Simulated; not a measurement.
# Ca₃PbO: phonons at three volumes

Ca₃PbO (space group Pm3̄m, No. 221), with a = 4.799 Å. Phonons computed with PBEsol in the unnamed code at this volume V and at 0.97 and 1.03 V.

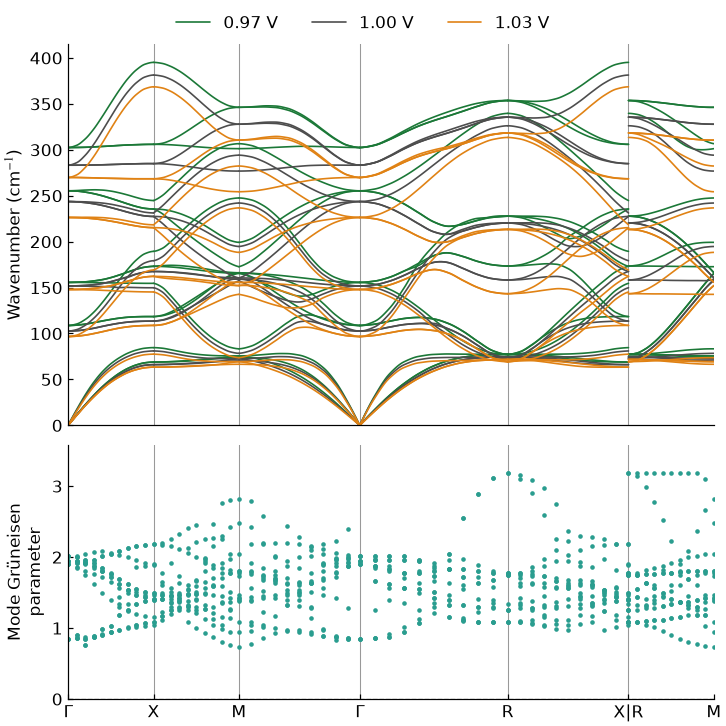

From 97 to 103 % of the volume the highest frequency goes from 395 cm⁻¹ to 368 cm⁻¹. Every branch softens as the crystal expands. The lower panel gives the mode Grüneisen parameters, −d ln ω / d ln V, one dot for each branch and wavevector. Their median on this path is 1.56.

Wall times in the study that this comes from, which may hold more runs than are used here (unnamed code, PBEsol, Ca3PbO, 5 atoms, cutoff 420 eV), all on 4 threads of Arm Neoverse V1, shared host:

| run | k-mesh | q-mesh | runs | wall time |
| --- | --- | --- | --- | --- |
| SCF | 4×4×4 | – | 1 | 1 s |
| cell relaxation | 8×8×8 | – | 2 | 8.2 to 8.6 s each |
| DFPT phonons | 8×8×8 | – | 1 | 61 s |
| DFPT phonons | 8×8×8 | 2×2×2 | 3 | 3.7 to 4.6 min each |
| SCF | 8×8×8 | – | 2 | 2.1 to 2.6 s each |
